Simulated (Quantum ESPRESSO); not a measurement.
## InP (F-43m): potentials for phonons

Wanted: the same phonon run on InP (F-43m) at several levels.

Method: DFT LDA, scalar-relativistic, plane waves, PseudoDojo norm-conserving pseudopotentials, in Quantum ESPRESSO 7.5.

**What experiment says.**

“Universal growth of ultra-thin III–V semiconductor single crystals” (2020, pmc:7414113) reports for InP, zinc blende, by Raman, 532 nm excitation (bulk InP reference crystal): Raman mode (TO, bulk) 306 cm⁻¹ [bulk reference spectrum shown in the supplement; assignment to TO implied by order].

Most raw output is cut from this account.

The database entry behind the starting cell differs from later determinations by our own check (0.1 to 0.3 % short, probably kX units), so it need not match the best structure at ambient conditions.

### 1. The starting structure

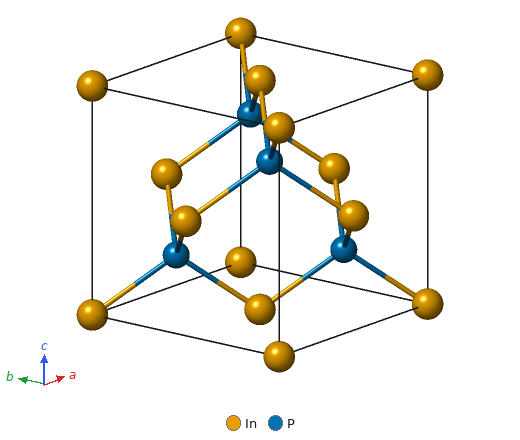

The starting structure, seen from a free direction (indium orange, phosphorus blue). This picture shows the conventional cell, with its axes. Bonds to atoms that aren't drawn are left out. Some periodic images of atoms are drawn too.

### 2. A first look

A cheap run with smearing and empty bands tells whether the crystal has a gap, which decides between fixed occupations and smearing later on.

The input, probe.in:

```
&CONTROL
  calculation = 'scf'
  prefix      = 'x'
  outdir      = './tmp'
  pseudo_dir  = './pseudo'
  tprnfor     = .true.
  tstress     = .true.
  verbosity   = 'high'
/
&SYSTEM
  ibrav       = 0
  nat         = 2
  ntyp        = 2
  ecutwfc     = 70.0
  occupations = 'smearing'
  smearing    = 'gaussian'
  degauss     = 0.01
/
&ELECTRONS
  conv_thr         = 1.0d-07
  mixing_beta      = 0.7
  electron_maxstep = 100
/
ATOMIC_SPECIES
 In    114.8180  In.upf
 P      30.9738  P.upf
CELL_PARAMETERS angstrom
    -2.930500000    0.000000000    2.930500000
     0.000000000    2.930500000    2.930500000
    -2.930500000    2.930500000    0.000000000
ATOMIC_POSITIONS crystal
 In     0.000000000   0.000000000   0.000000000
 P      0.250000000   0.250000000   0.250000000
K_POINTS automatic
 6 6 6 0 0 0
```

Started as:

```
> OMP_NUM_THREADS=1 mpirun -n 16 pw.x -nk 16 -in probe.in > probe.out
```

It took 2 s on 16 MPI ranks of Intel Xeon 6975P-C (Granite Rapids), shared host.

Read from the output:

| Quantity | Value |
| --- | --- |
| volume per atom | 25.17 Å³ |
| pressure | -1.391 GPa |
| gap on the k-mesh | 0.4830 eV |

A gap of 0.48 eV opens on this mesh, so the crystal is taken as an insulator; the start stands at -1.4 GPa.

### 3. Relaxation

Frequencies change by per cents with a per cent of volume, so the structure is first brought to rest at this level of theory.

The input, relax.in:

```
&CONTROL
  calculation   = 'vc-relax'
  prefix        = 'x'
  outdir        = './tmp'
  pseudo_dir    = './pseudo'
  tprnfor       = .true.
  tstress       = .true.
  forc_conv_thr = 2.0d-05
  etot_conv_thr = 1.0d-07
  nstep         = 40
/
&SYSTEM
  ibrav       = 0
  nat         = 2
  ntyp        = 2
  ecutwfc     = 70.0
  occupations = 'fixed'
  nbnd        = 11
/
&ELECTRONS
  conv_thr         = 1.0d-11
  mixing_beta      = 0.7
  electron_maxstep = 100
/
&IONS
/
&CELL
  press_conv_thr = 0.2
/
ATOMIC_SPECIES
 In    114.8180  In.upf
 P      30.9738  P.upf
CELL_PARAMETERS angstrom
    -2.930500000    0.000000000    2.930500000
     0.000000000    2.930500000    2.930500000
    -2.930500000    2.930500000    0.000000000
ATOMIC_POSITIONS crystal
 In     0.000000000   0.000000000   0.000000000
 P      0.250000000   0.250000000   0.250000000
K_POINTS automatic
 12 12 12 0 0 0
```

Started as:

```
> OMP_NUM_THREADS=1 mpirun -n 16 pw.x -nk 16 -in relax.in > relax.out
```

Wall time 19 s (16 MPI ranks).

Step by step:

```tsv
step	energy less that of the first step (eV)	largest force (eV/Å)	pressure (GPa)	volume (Å³)
1	0.0000	0.0000	-1.34	50.33
2	-0.0024	0.0000	-0.89	49.99
3	-0.0041	0.0000	-0.18	49.48
4	-0.0042	0.0000	0.00	49.35
5	-0.0042	0.0000	0.00	49.35
6	-0.0041	0.0000	0.00	49.35
```

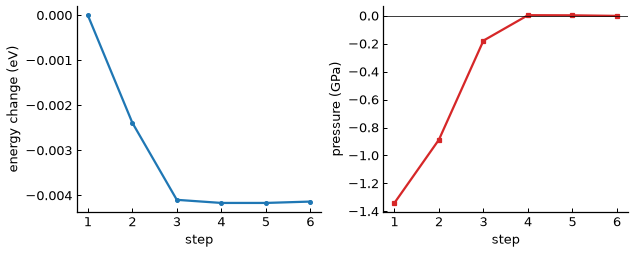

Energy and pressure along the relaxation.

```tsv
conventional cell, symmetrised	before	after	change
a (Å)	5.861	5.823	-0.7 %
b (Å)	5.861	5.823	-0.7 %
c (Å)	5.861	5.823	-0.7 %
volume (Å³/atom)	25.17	24.68	-1.9 %
```

The relaxed structure:

```
CELL_PARAMETERS angstrom
-2.91134 0.00000 2.91134
0.00000 2.91134 2.91134
-2.91134 2.91134 0.00000
ATOMIC_POSITIONS crystal
In 0.00000 0.00000 0.00000
P 0.25000 0.25000 0.25000
```

The last row of the table of steps is pw.x's closing run on a basis chosen anew for the final cell, so its energy can jump.

This step gave:

- volume per atom: 24.68 Å³
- pressure: -0.001 GPa
- gap on the k-mesh: 0.5948 eV

The volume changes by -1.9 % from the cell with which this run began.

### 4. Ground state

The response is built on this ground state, so it is converged far tighter than an energy would need. With a gap, occupations are fixed, which also allows the response to an electric field.

The input, scf.in:

```
&CONTROL
  calculation = 'scf'
  prefix      = 'x'
  outdir      = './tmp'
  pseudo_dir  = './pseudo'
  tprnfor     = .true.
  tstress     = .true.
/
&SYSTEM
  ibrav       = 0
  nat         = 2
  ntyp        = 2
  ecutwfc     = 70.0
  occupations = 'fixed'
  nbnd        = 11
/
&ELECTRONS
  conv_thr         = 1.0d-12
  mixing_beta      = 0.7
  electron_maxstep = 100
/
ATOMIC_SPECIES
 In    114.8180  In.upf
 P      30.9738  P.upf
CELL_PARAMETERS angstrom
    -2.911342492    0.000000000    2.911342492
     0.000000000    2.911342492    2.911342492
    -2.911342492    2.911342492    0.000000000
ATOMIC_POSITIONS crystal
 In     0.000000000   0.000000000   0.000000000
 P      0.250000000   0.250000000   0.250000000
K_POINTS automatic
 12 12 12 0 0 0
```

Started as:

```
> OMP_NUM_THREADS=1 mpirun -n 16 pw.x -nk 16 -in scf.in > scf.out
```

Wall time 6.2 s (16 MPI ranks).

The cell stands at -0.001 GPa, close enough for phonons.

### 5. Linear response at Γ

At q = 0 one unit cell holds all displacements; symmetry groups them into irreducible representations that are solved one by one. The response to a field gives ε∞ and the Born charges, which polar modes need.

The input, ph.in:

```
phonons
&INPUTPH
  prefix = 'x'
  outdir = './tmp'
  fildyn = 'g.dyn'
  tr2_ph = 1.0d-18
  epsil  = .true.
/
0.000000000000 0.000000000000 0.000000000000
```

Started as:

```
> OMP_NUM_THREADS=1 mpirun -n 16 ph.x -nk 16 -in ph.in > ph.out
```

Run time: 78 s. Hardware: 16 MPI ranks.

This step gave:

* miss of the charge sum rule: 0.02276 e
* largest acoustic frequency at the zone centre before the sum rule: -0.63 cm⁻¹
* highest optical zone-centre mode (no LO-TO term): 304.2 cm⁻¹
* lowest optical zone-centre mode: 304.2 cm⁻¹
* mean high-frequency dielectric constant: 13.17
* largest Born charge in size (third of the trace): 2.492 e

Born charge (rows field, columns displacement), before the sum rule (e), principal values of the symmetric part by kind of site:

```tsv
atom	atoms with these values	low	middle	high	mean
In1	1	2.47	2.47	2.47	2.47
P2	1	-2.49	-2.49	-2.49	-2.49
```

In full for In1:

```
2.47 0.00 0.00
0.00 2.47 0.00
0.00 0.00 2.47
```

High-frequency dielectric tensor:

```
13.17  0.00  0.00
 0.00 13.17  0.00
 0.00  0.00 13.17
```

The acoustic modes at Γ come out as far as 0.6 cm⁻¹ from zero, where they should vanish, a small numerical error; the Born charges miss their sum rule by 0.023 e, which is fair.

### 6. Modes with the sum rule

A rigid shift of the crystal must cost nothing, but grids and finite bases break this; the acoustic sum rule is imposed before the matrix is diagonalised again. With Born charges the intensities follow, and the static dielectric tensor.

The input, dynmat.in:

```
&INPUT
  fildyn = 'g.dyn'
  asr    = 'simple'
  fileig = 'dynmat.eig'
  lperm  = .true.
/
```

Started as:

```
> dynmat.x -in dynmat.in > dynmat.out
```

Elapsed: 0.67 s, on 1 thread.

Numbers from this step:

```
mean static dielectric constant : 15.89
```

Unit eigenvectors of the mass-weighted matrix after the sum rule; no LO-TO term. The modes at Γ (shares of kinetic energy by element, %):

```tsv
mode	frequency (cm⁻¹)	symmetry	In %	P %
1	0.0	acoustic	79	21
2	0.0	acoustic	79	21
3	0.0	acoustic	79	21
4	304.2	T2	21	79
5	304.2	T2	21	79
6	304.2	T2	21	79
```

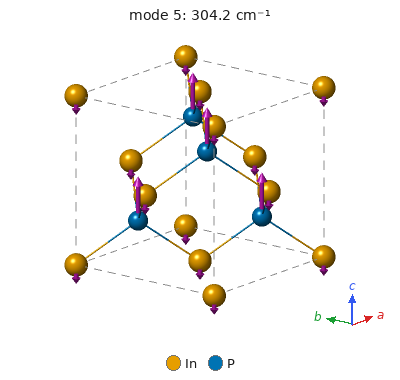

Displacement patterns of mode 5 at Γ; arrows are exaggerated. Bonds to atoms that aren't drawn are left out. Some periodic images of atoms are drawn too.

Degenerate modes summed, no LO-TO term. Infrared lines, with heights relative to the strongest:

```tsv
position (cm⁻¹)	lines merged	label	IR intensity, relative
304	3	T2	100
```

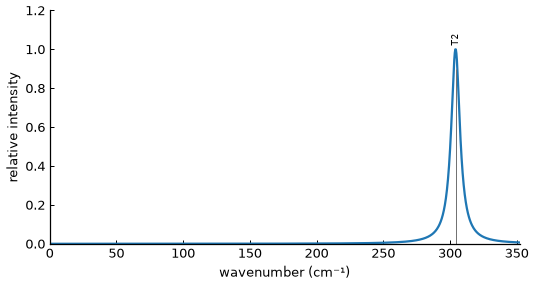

The infrared spectrum, broadened with Lorentzians of width 8 cm⁻¹; bars mark the lines.

Static dielectric tensor (ions relaxed, fixed cell):

```
15.89  0.00  0.00
 0.00 15.89  0.00
 0.00  0.00 15.89
```

The rule moves no optical mode by more than 0.1 cm⁻¹.

### 7. Modes along a direction of q (1 0 0)

A longitudinal polar mode sets up a macroscopic field that stiffens it; the term hangs on the direction from which q goes to zero.

The input, dynmat.in:

```
&INPUT
  fildyn = 'g.dyn'
  asr    = 'simple'
  fileig = 'dynmat.eig'
  q(1)   = 1.0
  q(2)   = 0.0
  q(3)   = 0.0
/
```

Started as:

```
> dynmat.x -in dynmat.in > dynmat.out
```

Run time: 0.69 s. Hardware: 1 thread.

Numbers from this step:

```yaml
highest_mode_moved_by_the_lo_to_term: 334.1 cm⁻¹
```

Zone-centre frequencies as printed; negative means imaginary. Modes:

```tsv
mode	frequency (cm⁻¹)
1	0
2	0
3	0
4	304.2
5	304.2
6	334.1
```

The field moves one mode, from 304 to 334 cm⁻¹; the others stay.

### 8. Relaxation, LDA, JTH PAW

Each level has its own equilibrium cell, and frequencies belong to that cell.

The potential files change with the level, under the same file names as before.

This step: DFT LDA, scalar-relativistic, plane waves, JTH PAW pseudopotentials (Quantum ESPRESSO 7.5).

Edit relax.in of step 3 so:

```diff
@@ -15,3 +15,4 @@
   ntyp        = 2
-  ecutwfc     = 70.0
+  ecutwfc     = 40.0
+  ecutrho     = 200.0
   occupations = 'fixed'
@@ -33,5 +34,5 @@
 CELL_PARAMETERS angstrom
-    -2.930500000    0.000000000    2.930500000
-     0.000000000    2.930500000    2.930500000
-    -2.930500000    2.930500000    0.000000000
+    -2.911342492    0.000000000    2.911342492
+     0.000000000    2.911342492    2.911342492
+    -2.911342492    2.911342492    0.000000000
 ATOMIC_POSITIONS crystal
```

Started as:

```
> OMP_NUM_THREADS=1 mpirun -n 16 pw.x -nk 16 -in relax.in > relax.out
```

It took 7.3 s on 16 MPI ranks.

Step by step:

```tsv
step	energy less that of the first step (eV)	largest force (eV/Å)	pressure (GPa)	volume (Å³)
1	0.0000	0.0000	-0.30	49.35
2	-0.0001	0.0000	-0.18	49.28
3	-0.0002	0.0000	-0.01	49.17
4	-0.0002	0.0000	0.00	49.16
5	0.0003	0.0000	-0.01	49.16
```

```tsv
conventional cell, symmetrised	before	after	change
a (Å)	5.823	5.815	-0.1 %
b (Å)	5.823	5.815	-0.1 %
c (Å)	5.823	5.815	-0.1 %
volume (Å³/atom)	24.68	24.58	-0.4 %
```

Final coordinates:

```xyz
2
Lattice="-2.9075 0.0000 2.9075 0.0000 2.9075 2.9075 -2.9075 2.9075 0.0000" Properties=species:S:1:pos:R:3 pbc="T T T"
In    0.0000    0.0000    0.0000
P    -1.4538    1.4538    1.4538
```

Numbers from this step:

```yaml
volume_per_atom: 24.58 Å³
pressure: -0.01400 GPa
gap_on_the_k_mesh: 0.5916 eV
```

The volume changes by -0.4 % from the cell with which this run began.

### 9. Ground state, LDA, JTH PAW

Edit scf.in of step 4 so:

```diff
@@ -12,3 +12,4 @@
   ntyp        = 2
-  ecutwfc     = 70.0
+  ecutwfc     = 40.0
+  ecutrho     = 200.0
   occupations = 'fixed'
@@ -25,5 +26,5 @@
 CELL_PARAMETERS angstrom
-    -2.911342492    0.000000000    2.911342492
-     0.000000000    2.911342492    2.911342492
-    -2.911342492    2.911342492    0.000000000
+    -2.907534430    0.000000000    2.907534430
+     0.000000000    2.907534430    2.907534430
+    -2.907534430    2.907534430    0.000000000
 ATOMIC_POSITIONS crystal
```

Started as:

```
> OMP_NUM_THREADS=1 mpirun -n 16 pw.x -nk 16 -in scf.in > scf.out
```

Run time: 3.7 s. Hardware: 16 MPI ranks.

### 10. Linear response at Γ, LDA, JTH PAW

It starts from a fresh copy of the ground state of step 9.

ph.in is that of step 5.

Started as:

```
> OMP_NUM_THREADS=1 mpirun -n 16 ph.x -nk 16 -in ph.in > ph.out
```

Wall time 32 s (16 MPI ranks); 8.4 min of CPU time.

This step gave:

| Item | Value |
| --- | --- |
| miss of the charge sum rule | 0.01501 e |
| largest acoustic frequency at the zone centre before the sum rule | 1.64 cm⁻¹ |
| highest optical zone-centre mode (no LO-TO term) | 305.8 cm⁻¹ |
| lowest optical zone-centre mode | 305.8 cm⁻¹ |
| mean high-frequency dielectric constant | 13.26 |
| largest Born charge in size (third of the trace) | 2.498 e |

Born charge (rows field, columns displacement), before the sum rule (e), principal values of the symmetric part by kind of site:

```tsv
atom	atoms with these values	low	middle	high	mean
In1	1	2.48	2.48	2.48	2.48
P2	1	-2.50	-2.50	-2.50	-2.50
```

In full for P2:

```
-2.50  0.00  0.00
 0.00 -2.50  0.00
 0.00  0.00 -2.50
```

The acoustic modes at Γ come out as far as 1.6 cm⁻¹ from zero, where they should vanish, a small numerical error; the Born charges miss their sum rule by 0.015 e, which is good.

### 11. Modes with the sum rule, LDA, JTH PAW

The input, dynmat.in:

```
&INPUT
  fildyn = 'g.dyn'
  asr    = 'simple'
  fileig = 'dynmat.eig'
  lperm  = .true.
/
```

Started as:

```
> dynmat.x -in dynmat.in > dynmat.out
```

It took 0.66 s on 1 thread.

Read from the output:

| Item | Value |
| --- | --- |
| mean static dielectric constant | 15.98 |

Unit eigenvectors of the mass-weighted matrix after the sum rule; no LO-TO term. Modes at Γ, with each element's share of the kinetic energy:

```tsv
mode	frequency (cm⁻¹)	symmetry	In %	P %
1	0.0	acoustic	79	21
2	0.0	acoustic	79	21
3	0.0	acoustic	79	21
4	305.8	T2	21	79
5	305.8	T2	21	79
6	305.8	T2	21	79
```

With LDA and JTH PAW the highest optical mode lies at 306 cm⁻¹, +0.5 % from the first level, in a cell 0.4 % smaller.

### 12. All levels side by side

Simple sum rule. Levels:

```tsv
functional	potentials	ecutwfc (Ry)	k mesh	volume (Å³/atom)	pressure (GPa)	gap (eV)	optical mode 1 (cm⁻¹)	optical mode 2 (cm⁻¹)	optical mode 3 (cm⁻¹)	mean ε∞	CPU time (s)
LDA	PseudoDojo norm-conserving	70	12x12x12	24.68	0	0.595	304.2	304.2	304.2	13.17	1335
LDA	JTH PAW	40	12x12x12	24.58	-0.01	0.592	305.8	305.8	305.8	13.26	556.7
```

### 13. What came out

```json
{"space group after relaxation": "F-43m", "volume per atom": "24.7 Å³", "gap on the k-mesh": "0.595 eV", "highest optical zone-centre mode (no LO-TO term)": "304.2 cm⁻¹", "highest mode moved by the LO-TO term (probably not converged in the k mesh)": "334.1 cm⁻¹", "mean high-frequency dielectric constant (probably not converged in the k mesh)": "13.2", "largest Born charge in size (third of the trace) (probably not converged in the k mesh)": "2.49 e", "mean static dielectric constant (probably not converged in the k mesh)": "15.9", "imaginary optical modes at the zone centre, first level (no q mesh in this session)": "none", "highest listed optical mode, LDA with PseudoDojo NC": "304.2 cm⁻¹", "highest listed optical mode, LDA with JTH PAW": "305.8 cm⁻¹"}
```

What this shows: Counted from their means, the levels span 0.4 % in volume and 0.5 % in the highest listed mode, with one functional throughout. Left out of this account: PBE+D3(BJ) with GBRV ultrasoft, since it is gradient-corrected and no frozen-mode check or second program bears its response out; PBE with PseudoDojo NC, since it is gradient-corrected and no frozen-mode check or second program bears its response out; Wu-Cohen GGA with GBRV ultrasoft, since it is gradient-corrected and no frozen-mode check or second program bears its response out; vdW-DF-cx with GBRV ultrasoft, since it is gradient-corrected and no frozen-mode check or second program bears its response out. What is said of the levels holds for those shown. At the LDA level the optical modes of InP (F-43m) at the zone centre (no LO-TO term) lie at 304 cm⁻¹. Along the directions run, the highest mode that the macroscopic field moves lies at 334 cm⁻¹. Lattice motion raises the mean dielectric constant from 13.17 to 15.89. ε∞, the Born charges and what follows from them are probably not converged in the k mesh. The Lyddane-Sachs-Teller relation holds: (ωLO/ωTO)² is 1.21 and ε₀/ε∞ is 1.21. These are harmonic frequencies at zero temperature: anharmonic shifts and linewidths and thermal expansion are left out.

Comparison with the measured values:

| quantity | measured | LDA PseudoDojo norm-conserving, Quantum ESPRESSO | LDA JTH, Quantum ESPRESSO |
| --- | --- | --- | --- |
| Raman mode, TO, bulk (cm⁻¹) | 306 | 304 (-0.6 %) | 306 (-0.1 %) |

Measured values from pmc:7414113 (2020).

**Verdict.** The Raman mode is off by -0.6 % at LDA PseudoDojo norm-conserving, Quantum ESPRESSO: good agreement. Of the levels listed, nearest comes LDA JTH, Quantum ESPRESSO (-0.1 %). The grades are ours: good and fair within 3 and 7 % for the Raman mode. Zero-point motion and thermal expansion are not in the computed Raman mode. Limits of convergence are named above.

[Host names and launcher messages were left out of these logs when they were recorded.]

[Logs are printed without paths, hosts, clocks, repeated set-up lines and the standing remarks that a program may print on its own settings, such as how far it seeks lower states.]

[Hosts, paths, dates, database ids (printed as entryN), source tags and the programs' standing remarks are cut or masked in the printed files.]
